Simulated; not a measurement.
# Single-point calculation of SnAu

System: SnAu (P6₃/mmc, 4 atoms in the cell).
Method: DFT PBE, spin-orbit coupling, plane waves, PAW.

The structure derives from an entry of the Crystallography Open Database. It belongs to a series of runs on one base structure; here: bulk with spin-orbit coupling.

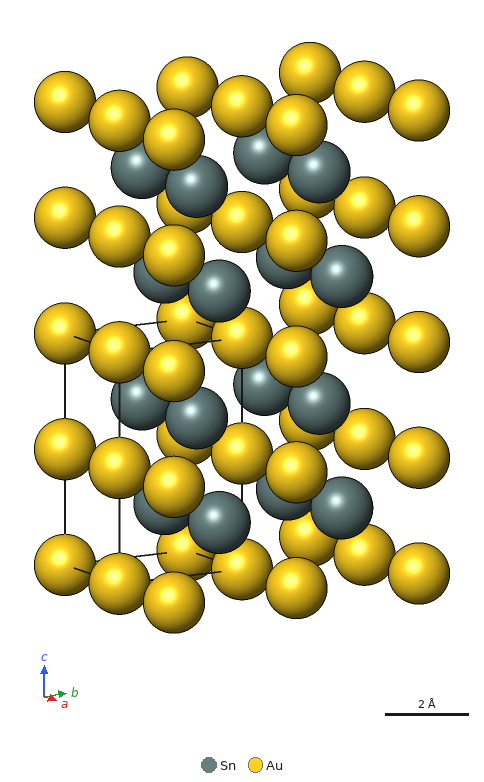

*The input geometry (spheres-only view of the cell of the calculation, set on other vectors, repeated 2 × 2 × 2, seen slightly off an axis). An atom can appear more than once, as a periodic image.*

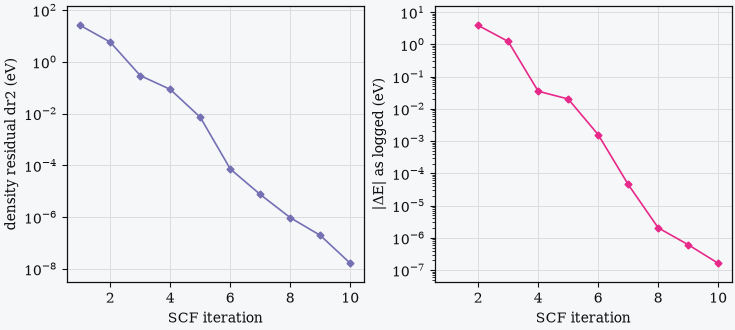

*Convergence of the self-consistent field: density residual dr2 and size of the energy change against the SCF iteration.*

The residual falls at every step.

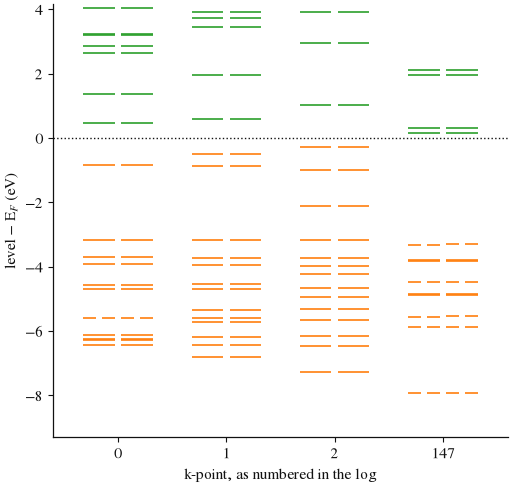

*Kohn–Sham levels near the Fermi level (dotted) at the few k-points that the log prints; levels within 0.02 eV of each other stand side by side.*

The system is metallic on the full mesh.

The input that produced these results follows, with the program's output.

### The input
```yaml
crystal:
  lattice:
    - [4.4142097482, 0.0, 0.0]
    - [0.0, 5.6698098434, 0.0]
    - [2.2071048741, 0.0, 3.8228177796]
  atoms:
    - { symbol: Sn, position: [0.3333333333, 0.75, 0.3333333333] }
    - { symbol: Sn, position: [0.6666666667, 0.25, 0.6666666667] }
    - { symbol: Au, position: [0.0, 0.0, 0.0] }
    - { symbol: Au, position: [0.0, 0.5, 0.0] }
basis:
  ecutwfc: 420
kpoints:
  mp_grid: { grid: [8, 6, 9] }
hamiltonian:
  xc: pbe
scf:
  occupations: { method: gaussian, width: 0.1 }
output:
  forces: true
  stress: true
  eigenvalues: true
magnetization:
  noncollinear: true
  spin_orbit: true
```

Launched with:
```bash
dft run input.yaml --threads 4 --pin off --max-ram 9216MiB --backend cpu --events-out ev --progress --plain --runs-dir out
```

### What the program printed
```
Warning: crystal.symmetry: narrowed to the stabiliser of the k-point mesh — unitary ops 24 → 4, anti-unitary 24 → 4; excluded 40 operations that carry a point of the 8×6×9 mesh (shift [0, 0, 0]) off the mesh (the run samples exactly the mesh kpoints.mp_grid names, as under crystal.symmetry.detect: false, and its converged state has the mesh's symmetry, not the crystal's; ε∞, the Born charges and the force constants of a linear response (`dielectric:` by the response, `phonons.method: dfpt`) are averaged over those of the crystal's operations that the state keeps within a tolerance, where `mesh_tensors`, `unaveraged_element` or `gamma_mean_max_change_ev_ang2` stands beside them; a row that `dielectric.field_direction` solves alone is averaged likewise, with nothing beside; a Γ-centred mesh of equal divisions is mapped onto itself by every operation and keeps the whole group, as does a half-shifted one under kpoints.further_shifts: images)
Engine: dft, aarch64-unknown-linux-gnu
Pseudopotentials: kind: paw_fr
Pseudopotential: Sn, paw_fr, valence charge 14, recommended cutoff 420 eV (normal), Sn.paw#standard-fr
Pseudopotential: Au, paw_fr, valence charge 19, recommended cutoff 420 eV (normal), Au.paw#standard-fr
Functional definition: PBE
  parameter kappa = 0.804
  parameter beta = 0.06672455060314922
  exchange = pbe_x(kappa = kappa, mu = beta*pi^2/3)
  correlation = pbe_c(beta = beta)
non-collinear run that drives no moment, with spin-orbit: no starting moment large enough to seed its density (crystal.atoms[].spin), no starting occupations that ask for one, no magnetisation constraint and no magnetic field, so the semilocal B_xc is pinned to zero
Crystal: 4 atoms, lattice volume = 95.676 Å³
Basis set: ecut = 420 eV, 1837 PW (Γ), exchange–correlation on 60×80×60 points (8 copies of the dense FFT grid, shifted against one another)
Bands: 80, of which v1, the nominal top of the filled ones, is band 66 counted from 1 (65 counted from 0)
Symmetry: 4 space group operations + 4 with time reversal
k-points: 148 of 432
Projection manifold: j_resolved (fully-relativistic pseudo-atomic orbitals)
Non-local potential: Sn, projectors of the file, l = 0: 2, l = 1: 4, l = 2: 4, l = 3: 4
Non-local potential: Au, projectors of the file, l = 0: 3, l = 1: 4, l = 2: 4, l = 3: 2
PAW form: soft (Blöchl's): semilocal exchange-correlation on the pseudo side does not see the compensation charge
PAW one-centre angular grid: Sn, 590 points (default); XC on 64 Gauss nodes
PAW one-centre angular grid: Au, 590 points (default); XC on 64 Gauss nodes
Initial density: superposition of atomic densities (chi_scale 0.1, normalization cell, long waves kept (reshape's long-wave potential 0.00 eV rms))
Initial wavefunctions: pseudopotential atomic-orbital guess
Functional: x = pbe(κ = 0.804, μ = 0.2195149727645171), c = pbe(β = 0.06672455060314922)
SCF iter   1: F=—  HF=-38432.246472 eV  |F-HF|=—  |Δ(HF+E_count)|=         —  Δρ=1.26e-1  dr2=2.55e1  dr2_m=0.00e0 (ungated)  ethr=3.10e-3  |M|=0.00e0 ∫|m|=0.00e0 μB  |m|>n=0.0e0 m-floor=0.0e0 τ_xc=0.0e0  β_m=0.30  ⟨swp⟩=7.4  Hψ=27298  notcnv=0  defer=188
preconditioner: auto → Kerker (q_TF=auto, 2.565 Å⁻¹)  [metal: Δε(μ)=0.011 eV  Ē_g=15.413 eV  σ=0.100 eV  W_gap=0.06  n_scr=22 (ndim 8)  ℏωp=26.8 eV  f_vac=0.009  D(μ)=1.95/eV (n_scr^D=8)]
spin=Noncollinear: Kerker preconditioning applied to the charge; magnetization (m_x, m_y, m_z) channels mix plain (no charge-response kernel on spin).
SCF iter   2: F=—  HF=-38428.372050 eV  |F-HF|=—  |Δ(HF+E_count)|=    3.87e0  Δρ=5.82e-2  dr2=5.76e0  dr2_m=0.00e0 (ungated)  ethr=3.10e-3  |M|=0.00e0 ∫|m|=0.00e0 μB  |m|>n=0.0e0 m-floor=0.0e0 τ_xc=0.0e0  β_m=0.42  ⟨swp⟩=3.0  Hψ=14715  notcnv=0  defer=918
SCF iter   3: F=—  HF=-38427.144993 eV  |F-HF|=—  |Δ(HF+E_count)|=    1.23e0  Δρ=1.52e-2  dr2=2.93e-1  dr2_m=0.00e0 (ungated)  ethr=3.10e-3  |M|=0.00e0 ∫|m|=0.00e0 μB  |m|>n=0.0e0 m-floor=0.0e0 τ_xc=0.0e0  β_m=0.71  ⟨swp⟩=2.6  Hψ=8907  notcnv=0  defer=956
SCF iter   4: F=—  HF=-38427.109797 eV  |F-HF|=—  |Δ(HF+E_count)|=   3.52e-2  Δρ=8.03e-3  dr2=8.59e-2  dr2_m=0.00e0 (ungated)  ethr=4.44e-4  |M|=0.00e0 ∫|m|=0.00e0 μB  |m|>n=0.0e0 m-floor=0.0e0 τ_xc=0.0e0  β_m=0.77  ⟨swp⟩=2.8  Hψ=12501  notcnv=0  defer=1006
SCF iter   5: F=—  HF=-38427.089608 eV  |F-HF|=—  |Δ(HF+E_count)|=   2.02e-2  Δρ=2.34e-3  dr2=7.20e-3  dr2_m=0.00e0 (ungated)  ethr=1.30e-4  |M|=0.00e0 ∫|m|=0.00e0 μB  |m|>n=0.0e0 m-floor=0.0e0 τ_xc=0.0e0  β_m=0.88  ⟨swp⟩=2.0  Hψ=6919  notcnv=0  defer=1006
SCF iter   6: F=—  HF=-38427.088030 eV  |F-HF|=—  |Δ(HF+E_count)|=   1.58e-3  Δρ=2.36e-4  dr2=7.23e-5  dr2_m=0.00e0 (ungated)  ethr=1.09e-5  |M|=0.00e0 ∫|m|=0.00e0 μB  |m|>n=0.0e0 m-floor=0.0e0 τ_xc=0.0e0  β_m=0.94  ⟨swp⟩=2.0  Hψ=7439  notcnv=0  defer=1006
SCF iter   7: F=—  HF=-38427.087985 eV  |F-HF|=—  |Δ(HF+E_count)|=   4.51e-5  Δρ=6.67e-5  dr2=7.44e-6  dr2_m=0.00e0 (ungated)  ethr=1.10e-7  |M|=0.00e0 ∫|m|=0.00e0 μB  |m|>n=0.0e0 m-floor=0.0e0 τ_xc=0.0e0  β_m=0.97  ⟨swp⟩=2.0  Hψ=7764  notcnv=0  defer=1006
SCF iter   8: F=—  HF=-38427.087987 eV  |F-HF|=—  |Δ(HF+E_count)|=   2.04e-6  Δρ=2.78e-5  dr2=9.45e-7  dr2_m=0.00e0 (ungated)  ethr=1.13e-8  |M|=0.00e0 ∫|m|=0.00e0 μB  |m|>n=0.0e0 m-floor=0.0e0 τ_xc=0.0e0  β_m=0.95  ⟨swp⟩=2.0  Hψ=9131  notcnv=0  defer=1006
SCF iter   9: F=—  HF=-38427.087987 eV  |F-HF|=—  |Δ(HF+E_count)|=   6.11e-7  Δρ=1.04e-5  dr2=1.96e-7  dr2_m=0.00e0 (ungated)  ethr=1.43e-9  |M|=0.00e0 ∫|m|=0.00e0 μB  |m|>n=0.0e0 m-floor=0.0e0 τ_xc=0.0e0  β_m=0.97  ⟨swp⟩=2.0  Hψ=9095  notcnv=0  defer=1006
SCF iter  10: F=-38427.087988 eV  HF=-38427.087988 eV  |F-HF|=8.05e-9  |Δ(HF+E_count)|=   1.62e-7  Δρ=3.21e-6  dr2=1.63e-8  dr2_m=0.00e0 (ungated)  ethr=1.52e-10  |M|=0.00e0 ∫|m|=0.00e0 μB  |m|>n=0.0e0 m-floor=0.0e0 τ_xc=0.0e0  ⟨swp⟩=11.9  Hψ=23838  notcnv=0
SCF 1 converged in 10 iterations: F = -38427.087988 eV  dr2 = 1.63e-8
  greatest PAW one-centre occupation: 1.000 electrons in one spin orbital (limit 2), on the Au atom at site 2 (counted from 0), in its partial waves of l = 0
SCF converged after 10 iterations
Magnetization: |M| = 0.0000 μB,  M = (+0.0000, +0.0000, +0.0000) μB
Absolute magnetization: 0.0000 μB (∫|m|)
  site 0: m = (+0.0000, +0.0000, +0.0000) μB, |m| = 0.0000 μB  (R = 1.20 Å)
  site 1: m = (+0.0000, +0.0000, +0.0000) μB, |m| = 0.0000 μB  (R = 1.20 Å)
  site 2: m = (+0.0000, +0.0000, +0.0000) μB, |m| = 0.0000 μB  (R = 1.17 Å)
  site 3: m = (+0.0000, +0.0000, +0.0000) μB, |m| = 0.0000 μB  (R = 1.17 Å)
Free energy (F): -38427.087988 eV
Harris-Foulkes:  -38427.087988 eV  (|F-HF|=8.05e-9)
Internal energy: -38427.081208 eV  (E = F + TS)
E sigma→0 (E₀):  -38427.084598 eV
Entropy (-TS):   -0.006779 eV (-1.695 meV/atom)
Fermi energy:    13.242027 eV
--- Per-component energies (eV) ---
  E_band       = -822.039289
  E_kinetic    = 1580.736444
  E_local      = -6527.249510  (includes V_loc(G=0)·N_el)
  E_nonlocal   = 53.882069
  E_hartree    = 3117.641248
  E_xc         = -1222.311350
  E_vxc        = -743.573250  (∫ρ·V_xc dr)
  E_paw        = -27745.574677  (= ΣΔE_a)
  E_vpaw       = -1421.112583  (= ΣTr[D̂ρ^β])
  E_aug_tail   = 0.002674  (compensation charges beyond the density's cutoff)
  E_ewald      = -7684.208107
  E_smearing   = -0.006779  (= −TS)
  E_closure    = 0.000000  (closes the sum)
  Σ components = -38427.087988   (vs F -38427.087988, Δ=0.00e0)
--- Forces (eV/Å), atoms counted from 1 ---
  atom   1  Sn     0.00041112     0.00000000    -0.00517575
  atom   2  Sn    -0.00041112     0.00000000     0.00517575
  atom   3  Au     0.00000000    -0.00000000     0.00000000
  atom   4  Au     0.00000000     0.00000000     0.00000000
  max |Σ_I F_I| component: 5.42e-20 eV/Å
--- Stress (GPa, compression-positive) ---
       -0.730274       0.000000       0.013479
        0.000000      -1.288527      -0.000000
        0.013479      -0.000000      -0.558164
  P = ⅓ Tr σ = -0.8590 GPa (-8.590 kbar)
--- Band table (eV; the first three rows and the last of 148) ---
  k-point 0: bands = ["-92.6128", "-92.6128", "-92.6075", "-92.6075", "-56.3627", "-56.3627", "-56.3444", "-56.3444", "-39.8881", "-39.8881", "-39.8161", "-39.8161", "-39.7987", "-39.7987", "-39.7674", "-39.7674", "-8.8576", "-8.8576", "-8.8545", "-8.8545", "-8.8446", "-8.8446", "-8.8316", "-8.8316", "-7.8332", "-7.8332", "-7.8193", "-7.8193", "-7.8154", "-7.8154", "-7.8096", "-7.8096", "-7.7982", "-7.7982", "-7.7891", "-7.7891", "2.8639", "2.8639", "6.8105", "6.8105", "6.9619", "6.9619", "6.9973", "6.9973", "7.1275", "7.1275", "7.6340", "7.6340", "7.6483", "7.6483", "8.5354", "8.5354", "8.6856", "8.6856", "9.3222", "9.3222", "9.5276", "9.5276", "10.0831", "10.0831", "12.3857", "12.3857", "13.7186", "13.7186", "14.6183", "14.6183", "15.8828", "15.8828", "16.0853", "16.0853", "16.4478", "16.4478", "16.4845", "16.4845", "17.2683", "17.2683", "18.8659", "18.8659", "19.3424", "19.3424"]
  k-point 1: bands = ["-92.6128", "-92.6128", "-92.6075", "-92.6075", "-56.3628", "-56.3628", "-56.3444", "-56.3444", "-39.8881", "-39.8881", "-39.8161", "-39.8161", "-39.7988", "-39.7988", "-39.7674", "-39.7674", "-8.8564", "-8.8564", "-8.8535", "-8.8535", "-8.8451", "-8.8451", "-8.8325", "-8.8325", "-7.8318", "-7.8318", "-7.8183", "-7.8183", "-7.8164", "-7.8164", "-7.8078", "-7.8078", "-7.7981", "-7.7981", "-7.7906", "-7.7906", "2.9990", "2.9990", "6.4407", "6.4407", "6.8043", "6.8043", "7.0701", "7.0701", "7.5100", "7.5100", "7.6320", "7.6320", "7.9060", "7.9060", "8.5571", "8.5571", "8.7078", "8.7078", "9.3041", "9.3041", "9.5243", "9.5243", "10.0767", "10.0767", "12.3540", "12.3540", "12.7349", "12.7349", "13.8235", "13.8235", "15.2023", "15.2023", "16.6751", "16.6751", "16.9573", "16.9573", "17.1405", "17.1405", "17.6939", "17.6939", "18.6893", "18.6893", "18.9956", "18.9956"]
  k-point 2: bands = ["-92.6128", "-92.6128", "-92.6075", "-92.6075", "-56.3628", "-56.3628", "-56.3444", "-56.3444", "-39.8881", "-39.8881", "-39.8163", "-39.8163", "-39.7989", "-39.7989", "-39.7675", "-39.7675", "-8.8537", "-8.8537", "-8.8505", "-8.8505", "-8.8462", "-8.8462", "-8.8347", "-8.8347", "-7.8282", "-7.8282", "-7.8181", "-7.8181", "-7.8151", "-7.8151", "-7.8059", "-7.8059", "-7.7979", "-7.7979", "-7.7925", "-7.7925", "3.3953", "3.3953", "5.9688", "5.9688", "6.7761", "6.7761", "7.1020", "7.1020", "7.5749", "7.5749", "7.9188", "7.9188", "8.2863", "8.2863", "8.5836", "8.5836", "9.0208", "9.0208", "9.2771", "9.2771", "9.5111", "9.5111", "10.0683", "10.0683", "11.1228", "11.1228", "12.2505", "12.2505", "12.9482", "12.9482", "14.2795", "14.2795", "16.1838", "16.1838", "17.1642", "17.1642", "17.5698", "17.5698", "17.8215", "17.8215", "18.2755", "18.2755", "19.3014", "19.3014"]
  k-point 147: bands = ["-92.6102", "-92.6102", "-92.6102", "-92.6102", "-56.3536", "-56.3536", "-56.3536", "-56.3536", "-39.8282", "-39.8282", "-39.8282", "-39.8282", "-39.8078", "-39.8078", "-39.8078", "-39.8078", "-8.8506", "-8.8506", "-8.8502", "-8.8502", "-8.8397", "-8.8397", "-8.8395", "-8.8395", "-7.8197", "-7.8197", "-7.8180", "-7.8180", "-7.8114", "-7.8114", "-7.8112", "-7.8112", "-7.7943", "-7.7943", "-7.7929", "-7.7929", "5.3096", "5.3096", "5.3189", "5.3189", "7.3592", "7.3592", "7.3741", "7.3741", "7.6911", "7.6911", "7.7092", "7.7092", "8.3752", "8.3752", "8.3971", "8.3971", "8.7594", "8.7594", "8.7711", "8.7711", "9.4049", "9.4049", "9.4420", "9.4420", "9.9258", "9.9258", "9.9432", "9.9432", "13.3942", "13.3942", "13.5467", "13.5467", "15.1903", "15.1903", "15.3583", "15.3583", "17.8376", "17.8376", "17.8595", "17.8595", "20.6439", "20.6439", "20.6875", "20.6875"]
```

### Results in brief

| quantity | value |
| --- | --- |
| outcome | converged |
| space group (tolerance 0.01 Å) | P6₃/mmc (194) |
| electrons treated | 66 |
| free energy | −38427.0880 eV |
| Fermi energy | 13.242 eV |
| gap on the k-point mesh | none (metallic) |
| net moment of the cell | 0.00 μB |
| integrated absolute moment | 0.00 μB |
| pressure | −0.86 GPa |
| largest force (length of the vector) | 0.005 eV/Å |
| hardware | 4 threads of Arm Neoverse V2, 24 GiB of memory available, shared host |
| wall time | 43 s (CPU time 2.8 min) |
| peak memory | 1.8 GiB |

### Notes

The program warns: the k-point mesh lowers the symmetry that the run can use.
